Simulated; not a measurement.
# K₂Au₃: crystal structure

K₂Au₃ in the orthorhombic space group Immm, with a = 4.836 Å, b = 5.451 Å and c = 10.006 Å. Cell and atoms were relaxed with PBEsol.

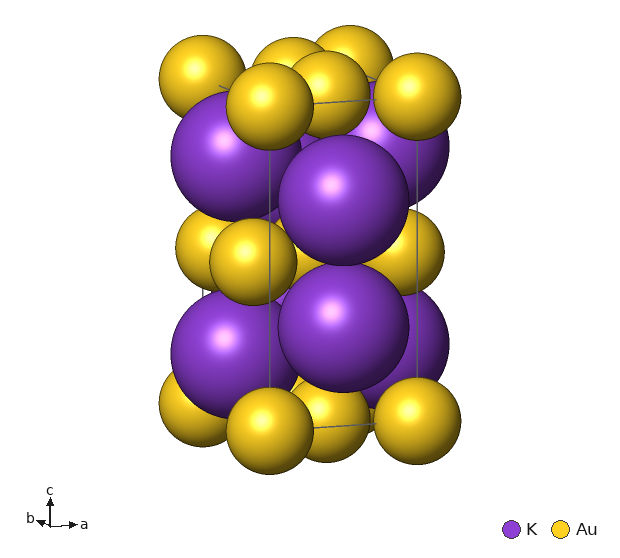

Balls are drawn so that nearest neighbours touch.

Around each K lie eight Au and five K, eight at 3.35–3.39 Å and five at 3.80–3.91 Å. Of the 6 Au atoms in the cell, 2 have four K and four Au neighbours, four at 2.78 Å and four at 3.35 Å, at the corners of a distorted cube. The other 4 have six K and four Au neighbours, four at 2.69–2.78 Å and six at 3.35–3.39 Å.

With 2 formula units in a cell of 263.8 Å³ the density is 8.43 g/cm³. The structure is taken as given: this run doesn't tell whether it is the form that the compound takes at room conditions.

The run (cell relaxation, PBEsol, K2Au3, 5 atoms, k-mesh 11×11×11, cutoff 420 eV) took 4.3 min on 1 thread of Arm Neoverse V1, shared host.
